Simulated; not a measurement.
**C3H2F4: one molecule under many settings**

How do the results and run time of C3H2F4 respond when the settings are drawn wide?

The runs use an electronic-structure code, Gaussian basis; the settings change from run to run.

**1. The geometry**

The geometry comes from an earlier relaxation with PBE0-D4 in a triple-zeta def2 set; it is a stationary point, not always the lowest conformer.

9 atoms, charge 0, spin multiplicity 1.

Atoms are counted from 1 here; the program's logs count them from 0.

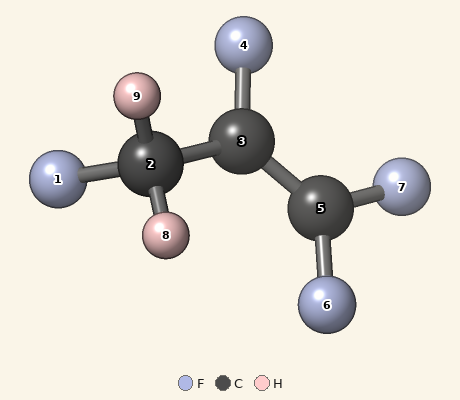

The geometry (fluorine light blue, carbon dark grey, hydrogen pink); atoms are numbered from 1 in the order of the file.

Coordinates:

```mol
C3H2F4
  3D, bonds by distance, orders not assigned

  9  8  0  0  0  0  0  0  0  0999 V2000
   -1.1002   -1.8118   -0.1937 F   0  0
    0.1071   -1.1352   -0.1877 C   0  0
   -0.0194    0.1704    0.4842 C   0  0
   -0.1464    0.1463    1.8160 F   0  0
   -0.0117    1.3476   -0.1257 C   0  0
    0.0987    1.4954   -1.4235 F   0  0
   -0.1028    2.4970    0.4853 F   0  0
    0.4335   -0.9983   -1.2200 H   0  0
    0.8299   -1.7577    0.3481 H   0  0
  1  2  8  0
  2  3  8  0
  3  4  8  0
  3  5  8  0
  5  6  8  0
  5  7  8  0
  2  8  8  0
  2  9  8  0
M  END
```

**2. PBE-QIDH/cc-pVTZ**

This run has multiplicity 3, high accuracy.

in.yaml reads:

```yaml
crystal:
  periodic: [false, false, false]
  atoms:
    - {symbol: F, position_ang: [-1.100203, -1.811753, -0.193683]}
    - {symbol: C, position_ang: [0.107053, -1.135220, -0.187703]}
    - {symbol: C, position_ang: [-0.019429, 0.170429, 0.484162]}
    - {symbol: F, position_ang: [-0.146428, 0.146268, 1.816039]}
    - {symbol: C, position_ang: [-0.011670, 1.347566, -0.125747]}
    - {symbol: F, position_ang: [0.098665, 1.495416, -1.423512]}
    - {symbol: F, position_ang: [-0.102828, 2.497048, 0.485326]}
    - {symbol: H, position_ang: [0.433471, -0.998294, -1.220029]}
    - {symbol: H, position_ang: [0.829869, -1.757660, 0.348146]}
basis:
  gaussian: {orbitals: cc-pVTZ}
magnetization: {spin_polarized: true, initial_magnetization: 2}
hamiltonian: {xc: {name: PBE-QIDH}}
accuracy: high
output: {forces: true}
```

Launch:

```
$ dft run in.yaml --threads 4 --pin off --events-out ev --progress --plain --max-ram 10444MiB
```

The log of the run (excerpt; [...] marks lines left out):

```text
Functional definition: PBE-QIDH
  name "PBE-QIDH"
  cite "Brémond, Sancho-García, Pérez-Jiménez & Adamo, J. Chem. Phys. 141, 031101 (2014) doi:10.1063/1.4890314"
  cite "Perdew, Burke & Ernzerhof, Phys. Rev. Lett. 77, 3865 (1996) doi:10.1103/PhysRevLett.77.3865"
[...]
4236 factors; integrals over basis functions are off by at most 8.9e-9 eV
[...]
mean field -13980.04154362 eV, -513.7570507155 hartree, gradient 4.8e-8 eV, S^2 2.015092; 0 other end points of the search recorded, 0 dependent functions left out
7 core orbitals not correlated: weight in the atoms' cores, before any rotation towards them, 1.000 or more for the frozen orbitals, at most 0.000 for the correlated occupied ones
reference -13980.04154448 eV, -513.7570507472 hartree; 22, 20 occupied and 209, 211 virtual orbitals, 4236 factors
second order -43.18380123 eV of doubles, -0.00000000 eV of singles
[...]
Total energy: -13994.43614489 eV, -514.2860425553 hartree
Atom 0 at    -1.100203    -1.811753    -0.193683 Å, force    -0.230655    -0.260096    -0.137942 eV/Å
Atom 1 at     0.107053    -1.135220    -0.187703 Å, force     0.323594     0.754655     0.501919 eV/Å
Atom 2 at    -0.019429     0.170429     0.484162 Å, force     0.212565   -10.220383     4.309126 eV/Å
Atom 3 at    -0.146428     0.146268     1.816039 Å, force     0.129221     0.512208    -0.958421 eV/Å
Atom 4 at    -0.011670     1.347566    -0.125747 Å, force    -0.119029     9.733124    -4.271363 eV/Å
Atom 5 at     0.098665     1.495416    -1.423512 Å, force     0.038334    -0.628556    -0.117852 eV/Å
Atom 6 at    -0.102828     2.497048     0.485326 Å, force    -0.067247     0.143345     0.553606 eV/Å
Atom 7 at     0.433471    -0.998294    -1.220029 Å, force    -0.075376    -0.024704     0.192020 eV/Å
Atom 8 at     0.829869    -1.757660     0.348146 Å, force    -0.211408    -0.009593    -0.071094 eV/Å
Dipole moment:     0.346440    -0.012338    -0.101856 e Å
```

Wall time 88 s (4 threads of Intel Xeon Platinum 8175M at 2.50GHz, shared host); peak memory 2.2 GiB.

Largest force 11.094 eV/Å, dipole 1.74 D, ⟨S²⟩ 2.015.

**3. B97/cc-pVTZ-DK**

Options: multiplicity 3.

in.yaml: that of step 2 with these lines changed.

```diff
@@ -13,6 +13,5 @@
 basis:
-  gaussian: {orbitals: cc-pVTZ}
+  gaussian: {orbitals: cc-pVTZ-DK}
 magnetization: {spin_polarized: true, initial_magnetization: 2}
-hamiltonian: {xc: {name: PBE-QIDH}}
-accuracy: high
+hamiltonian: {xc: {name: B97}}
 output: {forces: true}
```

Launched as before.

The log of the run (excerpt; [...] marks lines left out):

```text
Functional definition: B97
  name "B97"
  cite "Becke, J. Chem. Phys. 107, 8554 (1997) doi:10.1063/1.475007"
[...]
      + integral(e_c_pw_opposite_spin*poly(b97_u_opposite, cos0, cos1, cos2))
1199 factors; their error is unknown
[...]
mean field -14016.41193043 eV, -515.0936377779 hartree, gradient 1.1e-5 eV, S^2 2.006554; 0 other end points of the search recorded, 0 dependent functions left out
[...]
reference -14016.41195058 eV, -515.0936385184 hartree; 29, 27 occupied and 209, 211 virtual orbitals, 1199 factors
Total energy: -14016.41195058 eV, -515.0936385184 hartree
Relativity: scalar
Atom 0 at    -1.100203    -1.811753    -0.193683 Å, force    -1.031289    -0.759923    -0.156414 eV/Å
Atom 1 at     0.107053    -1.135220    -0.187703 Å, force     0.846193     1.006438     0.444419 eV/Å
Atom 2 at    -0.019429     0.170429     0.484162 Å, force     0.211172    -9.732513     3.765931 eV/Å
Atom 3 at    -0.146428     0.146268     1.816039 Å, force     0.092706     0.474718    -0.245504 eV/Å
Atom 4 at    -0.011670     1.347566    -0.125747 Å, force    -0.094169     8.896372    -3.868870 eV/Å
Atom 5 at     0.098665     1.495416    -1.423512 Å, force     0.104052    -0.507176    -0.854650 eV/Å
Atom 6 at    -0.102828     2.497048     0.485326 Å, force    -0.135308     0.839593     0.899224 eV/Å
Atom 7 at     0.433471    -0.998294    -1.220029 Å, force     0.020717    -0.024141    -0.038896 eV/Å
Atom 8 at     0.829869    -1.757660     0.348146 Å, force    -0.014074    -0.193368     0.054761 eV/Å
Dipole moment:     0.327087     0.035742    -0.082481 e Å
```

Wall time 12 s (4 threads of Intel Xeon Platinum 8175M at 2.50GHz, shared host); peak memory 0.86 GiB.

Largest force 10.438 eV/Å, dipole 1.63 D, ⟨S²⟩ 2.007.

**4. PBE/def2-SVPD**

Options: charge +1, multiplicity 2, D4 dispersion, high accuracy.

in.yaml: that of step 3 with these lines changed.

```diff
@@ -13,5 +13,7 @@
 basis:
-  gaussian: {orbitals: cc-pVTZ-DK}
-magnetization: {spin_polarized: true, initial_magnetization: 2}
-hamiltonian: {xc: {name: B97}}
+  gaussian: {orbitals: def2-SVPD}
+total_charge: 1
+magnetization: {spin_polarized: true, initial_magnetization: 1}
+hamiltonian: {xc: {name: PBE}, dispersion: d4}
+accuracy: high
 output: {forces: true}
```

The command is unchanged.

The log of the run (excerpt; [...] marks lines left out):

```text
Functional definition: PBE
  name "PBE"
  cite "Perdew, Burke & Ernzerhof, Phys. Rev. Lett. 77, 3865 (1996) doi:10.1103/PhysRevLett.77.3865"
  parent pbe
[...]
3417 factors; integrals over basis functions are off by at most 3.2e-9 eV
[...]
mean field -13975.89548409 eV, -513.6046858380 hartree, gradient 4.0e-8 eV, S^2 0.751401; 4 other end points of the search recorded, 0 dependent functions left out
[...]
reference -13975.89548844 eV, -513.6046859979 hartree; 28, 27 occupied and 140, 141 virtual orbitals, 3417 factors
Total energy: -13976.03503017 eV, -513.6098140620 hartree
Atom 0 at    -1.100203    -1.811753    -0.193683 Å, force    -0.067478     0.394434     0.270858 eV/Å
Atom 1 at     0.107053    -1.135220    -0.187703 Å, force    -0.450347    -0.714630    -0.643807 eV/Å
Atom 2 at    -0.019429     0.170429     0.484162 Å, force    -0.300304    -4.594441     4.117928 eV/Å
Atom 3 at    -0.146428     0.146268     1.816039 Å, force    -0.001096     0.415633    -1.638393 eV/Å
Atom 4 at    -0.011670     1.347566    -0.125747 Å, force     0.022318     6.712347    -3.017745 eV/Å
Atom 5 at     0.098665     1.495416    -1.423512 Å, force    -0.102758    -0.661026     1.334157 eV/Å
Atom 6 at    -0.102828     2.497048     0.485326 Å, force     0.063718    -1.327550    -0.227923 eV/Å
Atom 7 at     0.433471    -0.998294    -1.220029 Å, force     0.235164    -0.006464    -0.568827 eV/Å
Atom 8 at     0.829869    -1.757660     0.348146 Å, force     0.600785    -0.218303     0.373752 eV/Å
Dipole moment:     0.455542     0.105166    -0.122960 e Å
```

It took 13 s on 4 threads of Intel Xeon Platinum 8175M at 2.50GHz, shared host; peak memory 0.87 GiB.

Largest force 7.360 eV/Å, ⟨S²⟩ 0.751.

**5. B2PLYP/def2-TZVPP**

This run has a point charge of -1.00 e beside it.

in.yaml: that of step 4 with these lines changed.

```diff
@@ -13,7 +13,4 @@
 basis:
-  gaussian: {orbitals: def2-SVPD}
-total_charge: 1
-magnetization: {spin_polarized: true, initial_magnetization: 1}
-hamiltonian: {xc: {name: PBE}, dispersion: d4}
-accuracy: high
+  gaussian: {orbitals: def2-TZVPP, point_charges: [{charge: -1.00, position_ang: [3.792, -0.680, -0.711]}]}
+hamiltonian: {xc: {name: B2PLYP}}
 output: {forces: true}
```

Launched as before.

The log of the run (excerpt; [...] marks lines left out):

```text
Functional definition: B2PLYP
  name "B2PLYP"
  cite "Grimme, J. Chem. Phys. 124, 034108 (2006) doi:10.1063/1.2148954"
  cite "Becke, Phys. Rev. A 38, 3098 (1988) doi:10.1103/PhysRevA.38.3098"
  cite "Lee, Yang & Parr, Phys. Rev. B 37, 785 (1988) doi:10.1103/PhysRevB.37.785"
[...]
1594 factors; integrals over basis functions are off by at most 1.0e-3 eV
[...]
mean field -13994.88167173 eV, -514.3024153644 hartree, gradient 4.4e-6 eV, S^2 0.000000; 0 other end points of the search recorded, 0 dependent functions left out
7 core orbitals not correlated: weight in the atoms' cores, before any rotation towards them, 1.000 or more for the frozen orbitals, at most 0.000 for the correlated occupied ones
reference -13994.88179939 eV, -514.3024200561 hartree; 21, 21 occupied and 217, 217 virtual orbitals, 1594 factors
second order -47.20982690 eV of doubles, -0.00000000 eV of singles
[...]
Total energy: -14007.62845265 eV, -514.7708509235 hartree
Atom 0 at    -1.100203    -1.811753    -0.193683 Å, force    -0.801845    -0.326816     0.035914 eV/Å
Atom 1 at     0.107053    -1.135220    -0.187703 Å, force     1.059092     0.127215    -0.149112 eV/Å
Atom 2 at    -0.019429     0.170429     0.484162 Å, force    -0.032348    -0.011455    -0.526888 eV/Å
Atom 3 at    -0.146428     0.146268     1.816039 Å, force    -0.082593     0.036807     0.570437 eV/Å
Atom 4 at    -0.011670     1.347566    -0.125747 Å, force     0.095687    -0.742446     0.021131 eV/Å
Atom 5 at     0.098665     1.495416    -1.423512 Å, force    -0.007578     0.114440    -0.350898 eV/Å
Atom 6 at    -0.102828     2.497048     0.485326 Å, force    -0.037688     0.668913     0.324422 eV/Å
Atom 7 at     0.433471    -0.998294    -1.220029 Å, force     0.082588    -0.043200     0.243936 eV/Å
Atom 8 at     0.829869    -1.757660     0.348146 Å, force    -0.004316     0.203954    -0.200403 eV/Å
Dipole moment:     0.565729    -0.076750    -0.230778 e Å
```

Wall time 15 s (4 threads of Intel Xeon Platinum 8175M at 2.50GHz, shared host); peak memory 0.85 GiB.

Largest force 1.077 eV/Å, dipole 2.96 D.

**6. B2PLYP/cc-pVTZ-DK**

Set apart from the defaults: charge -1, multiplicity 2, a grid of angular degree 11.

in.yaml: that of step 5 with these lines changed.

```diff
@@ -13,3 +13,5 @@
 basis:
-  gaussian: {orbitals: def2-TZVPP, point_charges: [{charge: -1.00, position_ang: [3.792, -0.680, -0.711]}]}
+  gaussian: {orbitals: cc-pVTZ-DK, final_grid: {core_spheres: 5, valence_spheres: 4, degree: 11}}
+total_charge: -1
+magnetization: {spin_polarized: true, initial_magnetization: 1}
 hamiltonian: {xc: {name: B2PLYP}}
```

The command is unchanged.

The log of the run (excerpt; [...] marks lines left out):

```text
Functional definition: B2PLYP
  name "B2PLYP"
  cite "Grimme, J. Chem. Phys. 124, 034108 (2006) doi:10.1063/1.2148954"
  cite "Becke, Phys. Rev. A 38, 3098 (1988) doi:10.1103/PhysRevA.38.3098"
  cite "Lee, Yang & Parr, Phys. Rev. B 37, 785 (1988) doi:10.1103/PhysRevB.37.785"
[...]
1464 factors; integrals over basis functions are off by at most 1.1e-3 eV
[...]
mean field -14001.89568947 eV, -514.5601757623 hartree, gradient 6.2e-6 eV, S^2 0.760646; 2 other end points of the search recorded, 0 dependent functions left out
7 core orbitals not correlated: weight in the atoms' cores, before any rotation towards them, 1.000 or more for the frozen orbitals, at most 0.000 for the correlated occupied ones
reference -14001.89586553 eV, -514.5601822322 hartree; 22, 21 occupied and 209, 210 virtual orbitals, 1464 factors
second order -47.94955489 eV of doubles, -0.00000000 eV of singles
[...]
Total energy: -14014.84224535 eV, -515.0359529152 hartree
Relativity: scalar
Atom 0 at    -1.100203    -1.811753    -0.193683 Å, force    -2.295497    -2.278116    -0.415105 eV/Å
Atom 1 at     0.107053    -1.135220    -0.187703 Å, force     2.026804     3.762191     1.224236 eV/Å
Atom 2 at    -0.019429     0.170429     0.484162 Å, force     0.052239    -5.092711    -1.650196 eV/Å
Atom 3 at    -0.146428     0.146268     1.816039 Å, force     0.165400     0.180617     2.179949 eV/Å
Atom 4 at    -0.011670     1.347566    -0.125747 Å, force     0.447496     1.205553    -0.208126 eV/Å
Atom 5 at     0.098665     1.495416    -1.423512 Å, force     0.135998     0.229394    -2.672194 eV/Å
Atom 6 at    -0.102828     2.497048     0.485326 Å, force    -0.364809     2.842531     1.389467 eV/Å
Atom 7 at     0.433471    -0.998294    -1.220029 Å, force    -0.091095    -0.048051    -0.062492 eV/Å
Atom 8 at     0.829869    -1.757660     0.348146 Å, force    -0.076536    -0.801407     0.214461 eV/Å
Dipole moment:     0.149341     0.391204    -0.067766 e Å
```

Wall time 22 s (4 threads of Intel Xeon Platinum 8175M at 2.50GHz, shared host); peak memory 1.1 GiB.

Largest force 5.354 eV/Å, ⟨S²⟩ 0.761.

(Part 1 of 2 ends here.)
